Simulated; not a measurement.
## Computing U for Dy in DyB2C2

Wanted: U for Dy in DyB2C2 without fitting to experiment.

Method: functionals named at each step; plane waves, collinear spin, no spin–orbit coupling.

In doubt: a part-filled 4f shell, where there is one, can sit in one of many states, so energies may not be the lowest and differences between runs may mislead.

**1. Starting point**

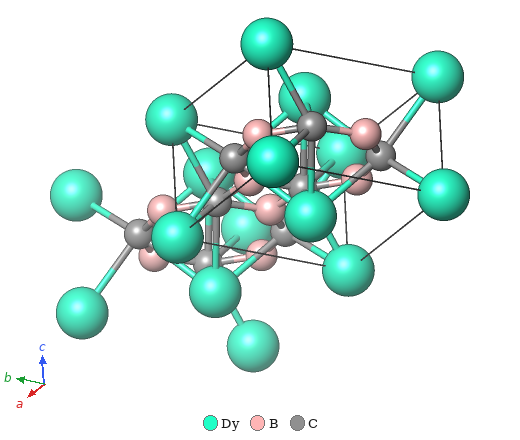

The cell as given, from a free direction (dysprosium teal, boron pink, carbon grey). 2×1×1 cells are drawn. Some periodic images of atoms are drawn too.

Open 4f shells have many stationary orbital fillings and no spin–orbit coupling acts here, so energy differences of a few meV can stem from the filling and not from the order.

**2. The magnetic state**

The response depends on the magnetic state, so a state is chosen first, with a typed U.

2 starts were run under PBE with U = 6.12 eV on Dy f; the lowest per atom is taken, and its run is shown. Energies are taken at zero occupation width.

Input file input.yaml:

```yaml
crystal:
  lattice:
    - [5.342, 0.0, 0.0]
    - [0.0, 5.342, 0.0]
    - [0.0, 0.0, 3.542]
  atoms:
    - { symbol: Dy, position: [0.0, 0.0, 0.0], spin: 5.0 }
    - { symbol: Dy, position: [0.5, 0.5, 0.0], spin: -5.0 }
    - { symbol: B, position: [0.364, 0.864, 0.5] }
    - { symbol: B, position: [0.136, 0.364, 0.5] }
    - { symbol: B, position: [0.636, 0.136, 0.5] }
    - { symbol: B, position: [0.864, 0.636, 0.5] }
    - { symbol: C, position: [0.163, 0.663, 0.5] }
    - { symbol: C, position: [0.337, 0.163, 0.5] }
    - { symbol: C, position: [0.837, 0.337, 0.5] }
    - { symbol: C, position: [0.663, 0.837, 0.5] }
magnetization:
  spin_polarized: true
kpoints:
  mp_grid: { grid: [7, 7, 11] }
hamiltonian:
  xc: pbe
  hubbard: { sites: [{ species: Dy, l: f, u_eff: 6.12 }] }
scf:
  occupations: { method: fermi_dirac, width: 0.1 }
output:
  eigenvalues: true
  write_density: true
  write_potential: true
  elf: true
  volumetric_format: npy
```

Launch:

```console
dft run input.yaml --threads 4 --pin off --max-ram 9216MiB --backend cpu --events-out ev --progress --plain --runs-dir out
```

Numbers of over 12 decimals in the logs are rounded to 6 here.

The log of the run:

```text
Dy: projections on atomic orbitals take those of the free atom [Kr 4d10] 4f10 5s2 5p6 5d0 6s2, of charge +0.00 (hamiltonian.pseudopotentials.projection_atoms); the dataset's partial waves leave at most 3.1e-4 of an orbital's norm unspanned inside its sphere
B: projections on atomic orbitals take those of the free atom [He] 2s2 2p1, of charge +0.00 (hamiltonian.pseudopotentials.projection_atoms); the dataset's partial waves leave at most 3.0e-9 of an orbital's norm unspanned inside its sphere
C: projections on atomic orbitals take those of the free atom [He] 2s2 2p2, of charge +0.00 (hamiltonian.pseudopotentials.projection_atoms); the dataset's partial waves leave at most 3.7e-9 of an orbital's norm unspanned inside its sphere
Engine: dft, aarch64-unknown-linux-gnu
Pseudopotentials: kind: paw
Pseudopotential: Dy, paw, valence charge 20, recommended cutoff 420 eV (normal), Dy.paw
Pseudopotential: B, paw, valence charge 3, recommended cutoff 420 eV (normal), B.paw
Pseudopotential: C, paw, valence charge 4, recommended cutoff 420 eV (normal), C.paw
Functional definition: PBE
  parameter kappa = 0.804
  parameter beta = 0.066725
  exchange = pbe_x(kappa = kappa, mu = beta*pi^2/3)
  correlation = pbe_c(beta = beta)
Crystal: 10 atoms, lattice volume = 101.078 Å³
Basis set: ecut = 420 eV, 1947 PW (Γ)
Bands: 53, of which v1, the nominal top of the filled ones, is band 34 counted from 1 (33 counted from 0)
Symmetry: 8 space group operations
Space group: P4/m (ITA 83), of the structure as read, at distance tolerance 4.7e-5 Å
[...]
Per-site moments (μB) at R_I (Å): [(4.995948, 1.101889), (-4.995949, 1.101889), (-0.000248305, 0.626381), (0.000248049, 0.626381), (-0.000248305, 0.626381), (0.000248049, 0.626381), (3.7362881674988835e-5, 0.626381), (-3.7247904172705326e-5, 0.626381), (3.736288167482376e-5, 0.626381), (-3.724790417265203e-5, 0.626381)]
Free energy (F): -22841.032181 eV
Harris-Foulkes:  -22841.032181 eV  (|F-HF|=4.21e-9)
Internal energy: -22840.973810 eV  (E = F + TS)
E sigma→0 (E₀):  -22841.002995 eV
Entropy (-TS):   -0.058371 eV (-5.837 meV/atom)
Fermi energy:    14.048001 eV
--- Per-component energies (eV) ---
  E_band       = 99.013832
  E_kinetic    = 1322.440342
  E_local      = -7004.141401  (includes V_loc(G=0)·N_el)
  E_nonlocal   = 1647.280968
  E_hartree    = 2838.489590
  E_xc         = -702.986690
  E_vxc        = -832.528912  (∫ρ·V_xc dr)
  E_hubbard    = 0.561966  (on-site DFT+U / exact-exchange correction)
  E_vhub       = -54.152188  (the Hubbard potential's part of the band-sum identity)
  E_paw        = -14499.452722  (= ΣΔE_a)
  E_vpaw       = -656.862627  (= ΣTr[D̂ρ^β])
  E_aug_tail   = 0.000018  (compensation charges beyond the density's cutoff)
  E_ewald      = -6443.165880
  E_smearing   = -0.058371  (= −TS)
  E_closure    = 0.000000  (closes the sum)
  Σ components = -22841.032181   (vs F -22841.032181, Δ=0.00e0)
--- Band table (eV; the first three rows and the last of 300) ---
  k-point 0 ↑: bands = [... 30 lower, 11.9410, 11.9742, 12.1120, 13.0189, 14.7198, 15.0500, 15.2325, 15.6473, ... 15 higher]
  k-point 1 ↑: bands = [... 30 lower, 11.6743, 11.9203, 11.9512, 13.4255, 14.3146, 15.1081, 15.4083, 15.6528, ... 15 higher]
  k-point 2 ↑: bands = [... 30 lower, 11.4636, 11.8733, 11.8982, 13.3735, 14.3642, 15.1258, 15.2315, 15.6704, ... 15 higher]
  k-point 149 ↓: bands = [... 30 lower, 10.5719, 10.7224, 10.9454, 12.6597, 13.5273, 15.1569, 15.2071, 15.7020, ... 15 higher]
Occupation matrices written to <dir>
[key lines of the parts left out:]
SCF converged after 17 iterations (8 of them in the search for the orbital order of the open f shells)
Magnetization: -0.0000 μB (34.0000 up, 34.0000 down)
```

Run time: 1.7 min. Hardware: 4 threads of Arm Neoverse V2, shared host; peak memory 1.4 GiB.

Reading the cycles: dr2 is the Hartree energy of the density residual (eV), the measure of convergence; HF is the Harris–Foulkes estimate of the energy, which meets the free energy F at convergence.

```tsv
start	atoms	final state	energy (meV an atom)
parallel ++	10	ferromagnetic	0.3
compensated +−	10	antiferromagnetic	0.0
```

Spin moment in the sphere by atom:

```tsv
atom	spin moment in the sphere (μB)
Dy1	5.00
Dy2	-5.00
B3	0.00
B4	0.00
B5	0.00
B6	0.00
C7	0.00
C8	0.00
C9	0.00
C10	0.00
```

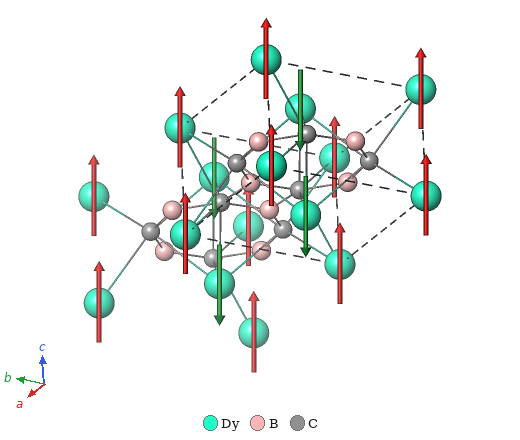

Spin moment in the sphere as arrows, the longest 5.00 μB. Up and down stand for the sign. Arrows give size and sign along the axis of quantisation, drawn up and down the page. The two directions have two colours. 2×1×1 cells are drawn. Some periodic images of atoms are drawn too.

Spin density of the compensated +− start:

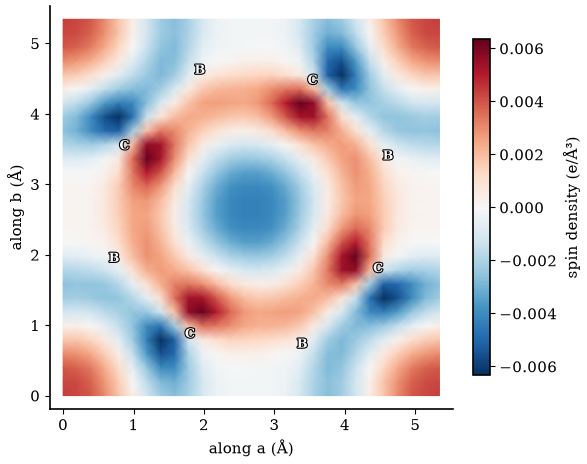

Spin density in the ab plane at fractional z = 0.500, with atoms of B and C within 0.2 Å of it.

**3. PBE**

A run without U, to see what the plain functional makes of this start.

Changes to input.yaml since step 2:

```diff
@@ -6,4 +6,4 @@
   atoms:
-    - { symbol: Dy, position: [0.0, 0.0, 0.0], spin: 5.0 }
-    - { symbol: Dy, position: [0.5, 0.5, 0.0], spin: -5.0 }
+    - { symbol: Dy, position: [0.0, 0.0, 0.0], spin: 5.5 }
+    - { symbol: Dy, position: [0.5, 0.5, 0.0], spin: -5.5 }
     - { symbol: B, position: [0.364, 0.864, 0.5] }
@@ -19,6 +19,5 @@
 kpoints:
-  mp_grid: { grid: [7, 7, 11] }
+  mp_grid: { grid: [8, 8, 12] }
 hamiltonian:
   xc: pbe
-  hubbard: { sites: [{ species: Dy, l: f, u_eff: 6.12 }] }
 scf:
@@ -27,5 +26 @@
   eigenvalues: true
-  write_density: true
-  write_potential: true
-  elf: true
-  volumetric_format: npy
```

The log of the run:

```text
Warning: where an SCF of this run starts from atoms to list the orders of its open shells, Dy (site 0, from 0) starts with 4.54 μB on its 4f shell and 0.54 μB on its 5d shell, in the place of the 5.50 μB that the deck gives it: its open shells can hold no more by Hund's first rule. To start from spheres of the given moment, type scf.initial_density.shell_occupations: []
[...]
Crystal: 10 atoms, lattice volume = 101.078 Å³
Basis set: ecut = 420 eV, 1947 PW (Γ)
Bands: 50, of which v1, the nominal top of the filled ones, is band 34 counted from 1 (33 counted from 0)
Symmetry: 8 space group operations
[...]
k-points: 126 of 768
[...]
Starting moments: Σ|m| = 11 μB on 2 of 10 sites
[...]
SCF iter   1: F=—  HF=-22844.777629 eV  |F-HF|=—  |Δ(HF+E_count)|=         —  Δρ=4.52e-2 (↑4.52e-2 ↓4.52e-2)  dr2=8.95e0  dr2_m=1.34e-1  M=-0.000 μB ∫|m|=9.308 μB  β_m=0.30  ethr=3.10e-3  ⟨swp⟩=5.9  Hψ=53402  notcnv=0  defer=290
[...]
SCF iter  23: F=-22842.524919 eV  HF=-22842.524919 eV  |F-HF|=1.02e-7  |Δ(HF+E_count)|=   2.16e-9  Δρ=8.05e-6 (↑8.05e-6 ↓4.29e-6)  dr2=9.21e-8  dr2_m=1.79e-8  M=0.000 μB ∫|m|=9.432 μB  ethr=1.02e-12  ⟨swp⟩=10.3  Hψ=50352  notcnv=0
SCF 1 converged in 23 iterations: F = -22842.524919 eV  dr2 = 9.21e-8
[...]
Symmetry: 4 space group operations
k-points: 238 of 768
[...]
iteration 6: the lowest order of the open f orbitals that was found in this iteration's bands is taken; the next order that was found lies 13 meV over it there
[...]
SCF 2 converged in 19 iterations: F = -22842.641475 eV  dr2 = 2.31e-9
[...]
Symmetry: 2 space group operations
k-points: 388 of 768
[...]
Starting moments: Σ|m| = 11 μB on 2 of 10 sites; this step starts from the density that it was given
[...]
SCF 3 converged in 5 iterations: F = -22842.641475 eV  dr2 = 1.27e-8
SCF converged after 19 iterations
Magnetization: -0.0000 μB (34.0000 up, 34.0000 down)
Absolute magnetization: 9.3732 μB (∫|ρ↑−ρ↓|, with the PAW one-centre terms)
[...]
Per-site moments (μB) at R_I (Å): [(4.626724, 1.101889), (-4.626733, 1.101889), (-5.315402648451748e-9, 0.626381), (1.7756547251906483e-8, 0.626381), (-5.315402745095486e-9, 0.626381), (1.7756547368278854e-8, 0.626381), (-1.2852263230205542e-8, 0.626381), (-1.161621478523905e-8, 0.626381), (-1.2852263155654167e-8, 0.626381), (-1.1616214849569832e-8, 0.626381)]
Free energy (F): -22842.641475 eV
[...]
Internal energy: -22842.376203 eV  (E = F + TS)
E sigma→0 (E₀):  -22842.508839 eV
Entropy (-TS):   -0.265272 eV (-26.527 meV/atom)
Fermi energy:    13.639783 eV
[...]
--- Band table (eV; the first three rows and the last of 476) ---
  k-point 0 ↑: bands = [... 30 lower, 12.0007, 13.1980, 13.4612, 13.5449, 13.5502, 14.2285, 14.3671, 14.4363, ... 12 higher]
  k-point 1 ↑: bands = [... 30 lower, 11.8439, 13.3055, 13.4425, 13.5384, 13.7341, 14.0724, 14.3694, 14.4355, ... 12 higher]
  k-point 2 ↑: bands = [... 30 lower, 11.8028, 13.2089, 13.3517, 13.5231, 13.7857, 14.3737, 14.4352, 14.4892, ... 12 higher]
  k-point 237 ↓: bands = [... 30 lower, 10.9967, 13.2964, 13.4538, 13.6325, 13.9722, 14.1506, 14.3606, 14.3954, ... 12 higher]
```

Elapsed: 4.1 min, on 4 threads; peak memory 2.5 GiB.

Numbers from this step:

* net moment: 0 μB
* final state: antiferromagnetic
* largest moment: 4.627 μB

**4. A changed input**

The input is changed on purpose, to see how the run answers a poor choice.

Changes to input.yaml since step 3:

```diff
@@ -24,2 +24,4 @@
   occupations: { method: fermi_dirac, width: 0.1 }
+  convergence: { dr2_threshold: 1.0e-20 }
+  max_iter: 80
 output:
```

The log of the run:

```text
Warning: where an SCF of this run starts from atoms to list the orders of its open shells, Dy (site 0, from 0) starts with 4.54 μB on its 4f shell and 0.54 μB on its 5d shell, in the place of the 5.50 μB that the deck gives it: its open shells can hold no more by Hund's first rule. To start from spheres of the given moment, type scf.initial_density.shell_occupations: []
Warning: where an SCF of this run starts from atoms to list the orders of its open shells, Dy (site 1, from 0) starts with -4.54 μB on its 4f shell and -0.54 μB on its 5d shell, in the place of the -5.50 μB that the deck gives it: its open shells can hold no more by Hund's first rule. To start from spheres of the given moment, type scf.initial_density.shell_occupations: []
Engine: dft, aarch64-unknown-linux-gnu
Pseudopotentials: kind: paw
Pseudopotential: Dy, paw, valence charge 20, recommended cutoff 420 eV (normal), Dy.paw
Pseudopotential: B, paw, valence charge 3, recommended cutoff 420 eV (normal), B.paw
Pseudopotential: C, paw, valence charge 4, recommended cutoff 420 eV (normal), C.paw
Functional definition: PBE
  parameter kappa = 0.804
  parameter beta = 0.066725
  exchange = pbe_x(kappa = kappa, mu = beta*pi^2/3)
  correlation = pbe_c(beta = beta)
Crystal: 10 atoms, lattice volume = 101.078 Å³
Basis set: ecut = 420 eV, 1947 PW (Γ)
Bands: 50, of which v1, the nominal top of the filled ones, is band 34 counted from 1 (33 counted from 0)
Symmetry: 8 space group operations
Space group: P4/m (ITA 83), of the structure as read, at distance tolerance 4.7e-5 Å
[...]
Free energy (F): -22842.524919 eV
Harris-Foulkes:  -22842.524919 eV  (|F-HF|=3.64e-12)
Internal energy: -22842.225814 eV  (E = F + TS)
E sigma→0 (E₀):  -22842.375367 eV
Entropy (-TS):   -0.299105 eV (-29.910 meV/atom)
Fermi energy:    13.634175 eV
--- Per-component energies (eV) ---
  E_band       = 201.638369
  E_kinetic    = 1307.855143
  E_local      = -7082.175948  (includes V_loc(G=0)·N_el)
  E_nonlocal   = 1696.615761
  E_hartree    = 2901.588533
  E_xc         = -695.691638
  E_vxc        = -823.264819  (∫ρ·V_xc dr)
  E_paw        = -14527.251807  (= ΣΔE_a)
  E_vpaw       = -700.568855  (= ΣTr[D̂ρ^β])
  E_aug_tail   = 0.000021  (compensation charges beyond the density's cutoff)
  E_ewald      = -6443.165880
  E_smearing   = -0.299105  (= −TS)
  E_closure    = -0.000000  (closes the sum)
  Σ components = -22842.524919   (vs F -22842.524919, Δ=0.00e0)
--- Band table (eV; the first three rows and the last of 252) ---
  k-point 0 ↑: bands = [... 30 lower, 12.0268, 13.1875, 13.4708, 13.4708, 13.5506, 14.3311, 14.3311, 14.5267, ... 12 higher]
  k-point 1 ↑: bands = [... 30 lower, 11.8404, 13.4697, 13.4697, 13.4855, 13.4951, 14.3077, 14.3245, 14.3245, ... 12 higher]
  k-point 2 ↑: bands = [... 30 lower, 11.8014, 13.2932, 13.4675, 13.4675, 13.8066, 14.0477, 14.3107, 14.3107, ... 12 higher]
  k-point 125 ↓: bands = [... 30 lower, 11.0180, 13.4648, 13.4648, 13.6281, 13.9357, 14.1702, 14.2522, 14.2522, ... 12 higher]
Error: SIGTERM received: cancelled ahead of the end of the searches for a lower state and the checks behind the self-consistent cycle: the result that stood is reported, with what was made of it, and may lie above the state on which the run would have ended. Run again (if it sets checkpoint.write, name a new directory there), the deck makes the searches and checks
[key lines of the parts left out:]
SCF converged after 51 iterations
Magnetization: 0.0000 μB (34.0000 up, 34.0000 down)
```

Wall time 4 min (4 threads); peak memory 1.7 GiB.

The run was stopped unfinished when the time set aside for it ran out, so what it printed is not taken as a result.

**5. PBE, one cell**

The cheapest recipe shifts the site in the one cell.

Changes to input.yaml since step 4:

```diff
@@ -19,9 +19,8 @@
 kpoints:
-  mp_grid: { grid: [8, 8, 12] }
+  mp_grid: { grid: [5, 5, 8] }
 hamiltonian:
   xc: pbe
+  hubbard: { sites: [{ species: Dy, l: f, u_eff: linear-response }] }
 scf:
   occupations: { method: fermi_dirac, width: 0.1 }
-  convergence: { dr2_threshold: 1.0e-20 }
-  max_iter: 80
 output:
```

The log of the run:

```text
[...]
davidson cushion auto → off  (block headroom 16 ≥ Hubbard manifold empty extent 5; pin scf.eigensolver.cushion to override)
LR-U cycle 1: input U_eff = [0.000, 0.000] eV
Crystal: 10 atoms, lattice volume = 101.078 Å³
Basis set: ecut = 420 eV, 1947 PW (Γ)
Bands: 50, of which v1, the nominal top of the filled ones, is band 34 counted from 1 (33 counted from 0)
Symmetry: 8 space group operations
[...]
k-points: 35 of 200
[...]
Starting moments: Σ|m| = 11 μB on 2 of 10 sites
[...]
SCF iter   9: F=—  HF=-22842.005737 eV  |F-HF|=—  |Δ(HF+E_count)|=   4.68e-1  Δρ=5.29e-2 (↑5.29e-2 ↓4.48e-2)  dr2=4.74e0  dr2_m=1.24e0  M=-1.074 μB ∫|m|=9.586 μB  β_m=0.30  ethr=2.42e-3  ⟨swp⟩=3.0  Hψ=7100  notcnv=0  defer=11
[...]
spin-set hold released at iteration 9 (site moments contracting): the magnetisation degrees of freedom join the quasi-Newton model from the next iteration; the mixer history was flushed
SCF iter  10: F=—  HF=-22849.345230 eV  |F-HF|=—  |Δ(HF+E_count)|=    7.34e0  Δρ=4.61e-1 (↑4.61e-1 ↓2.87e-1)  dr2=3.07e2  dr2_m=6.91e1  M=5.525 μB ∫|m|=7.389 μB  β_m=0.06  ethr=2.42e-3  ⟨swp⟩=4.9  Hψ=9722  notcnv=0  defer=4  recentre
[...]
SCF iter  58: F=-22842.517779 eV  HF=-22842.517779 eV  |F-HF|=3.64e-12  |Δ(HF+E_count)|=  3.64e-12  Δρ=6.10e-8 (↑6.10e-8 ↓2.89e-8)  dr2=4.36e-12  dr2_m=9.27e-13  M=0.000 μB ∫|m|=9.402 μB  ethr=1.00e-12  ⟨swp⟩=2.0  Hψ=6154  notcnv=0
SCF 1 converged in 58 iterations: F = -22842.517779 eV  dr2 = 4.36e-12
[...]
SCF 2 converged in 26 iterations: F = -22842.400856 eV  dr2 = 1.05e-13
[...]
SCF 3 converged in 23 iterations: F = -22842.634727 eV  dr2 = 1.57e-12
[...]
LR-U cycle 1: largest |computed − input| of the U and V asked for = 5.8908 eV
LR-U result after 1 cycle(s), on one cell, whose images are shifted too, at d_alpha = 0.0125 eV:
  orbit [0]: n₀ = 9.3549, χ₀ = -2.7705 eV⁻¹, χ = -0.1579 eV⁻¹, U = 5.891 eV, projected Ū = 5.891 eV over the magnetic orbit of site 0 (written back: yes)
[...]
Signs of the perturbation — the screened responses to the two lie 0.04 % off their mean on orbit [0]
[...]
SCF 4 converged in 49 iterations: F = -22840.646870 eV  dr2 = 8.15e-10
[...]
Symmetry: 2 space group operations
k-points: 101 of 200
[...]
SCF 5 converged in 8 iterations: F = -22841.035717 eV  dr2 = 1.56e-8
[...]
SCF 6 converged in 2 iterations: F = -22841.035717 eV  dr2 = 3.75e-9
[...]
an SCF along what the orbitals of the run's state read of its open shells (or to have them read: on a GPU, or by another smearing), with 6 of the crystal's symmetry operations given up (101 k-points in place of 35), reached no lower state that the run goes on to. This is no proof of a minimum
SCF converged after 2 iterations
Stability not told: the SCF's own minimisation came to no verdict on its close; the lowest value that the minimisation read is 1.5e-3 (residual 3.5e-3): no lower mode is shown, and none is ruled out
Magnetization: -0.0000 μB (34.0000 up, 34.0000 down)
Absolute magnetization: 10.2264 μB (∫|ρ↑−ρ↓|, with the PAW one-centre terms)
[...]
Per-site moments (μB) at R_I (Å): [(4.997144, 1.101889), (-4.997153, 1.101889), (-1.2149540850768983e-6, 0.626381), (-2.9676115212412613e-7, 0.626381), (-1.2149540850194384e-6, 0.626381), (-2.96761151966482e-7, 0.626381), (2.70726920513325e-6, 0.626381), (-3.74362873308869e-7, 0.626381), (2.7072692050458163e-6, 0.626381), (-3.743628732997144e-7, 0.626381)]
Free energy (F): -22841.035717 eV
[...]
Internal energy: -22840.980671 eV  (E = F + TS)
E sigma→0 (E₀):  -22841.008194 eV
Entropy (-TS):   -0.055045 eV (-5.505 meV/atom)
Fermi energy:    14.033797 eV
[...]
--- Band table (eV; the first three rows and the last of 202) ---
  k-point 0 ↑: bands = [... 30 lower, 11.9408, 11.9994, 12.1381, 13.0312, 14.7201, 15.0218, 15.1439, 15.4371, ... 12 higher]
  k-point 1 ↑: bands = [... 30 lower, 11.4316, 11.9050, 11.9554, 13.7343, 13.9933, 15.1141, 15.1380, 15.5054, ... 12 higher]
  k-point 2 ↑: bands = [... 30 lower, 11.5980, 11.8401, 11.8711, 12.6363, 14.9944, 15.1365, 15.1560, 15.5078, ... 12 higher]
  k-point 100 ↓: bands = [... 30 lower, 10.8055, 11.5175, 12.0055, 14.1348, 14.8154, 14.9110, 15.0762, 15.2993, ... 12 higher]
Occupation matrices written to <dir>
```

Elapsed: 5.3 min, on 4 threads; peak memory 3 GiB; 21 min of CPU time.

The response of each shell:

```tsv
site	electrons	χ₀ (1/eV)	χ (1/eV)	U (eV)
Dy1	9.355	-2.770	-0.1579	5.89
Dy2	9.355	-2.770	-0.1579	5.89
```

For Dy1 the on-site elements alone give 1/χ₀ − 1/χ = 5.97 eV, the inverses of the full matrices 5.38 eV, and the program reports 5.89 eV, after an interpolation towards a dense mesh that it makes on unshifted meshes and on single cells of several shells. The state, moments and gap printed next belong to the closing SCF at this U.

This step gave:

* net moment: 0 μB
* final state: antiferromagnetic
* largest moment: 4.997 μB

U on Dy is 5.89 eV. All images of the site are shifted together here, so the value is not converged.

The run warns that the state on which the response was measured is in doubt.

[end of part 1 of 2]

[Logs and program files are shortened in this print: banners, set-up blocks, solver, clock and traceback lines can be left out without a mark of their own.]

[Logs are printed without paths, hosts, clocks, repeated set-up lines and the standing remarks that a program may print on its own settings, such as how far it seeks lower states.]

[Hosts, paths, dates, database ids (printed as entryN), source tags and the programs' standing remarks are cut or masked in the printed files.]

[Where a cell is said to come from a database of computed structures, the database is the Materials Project.]
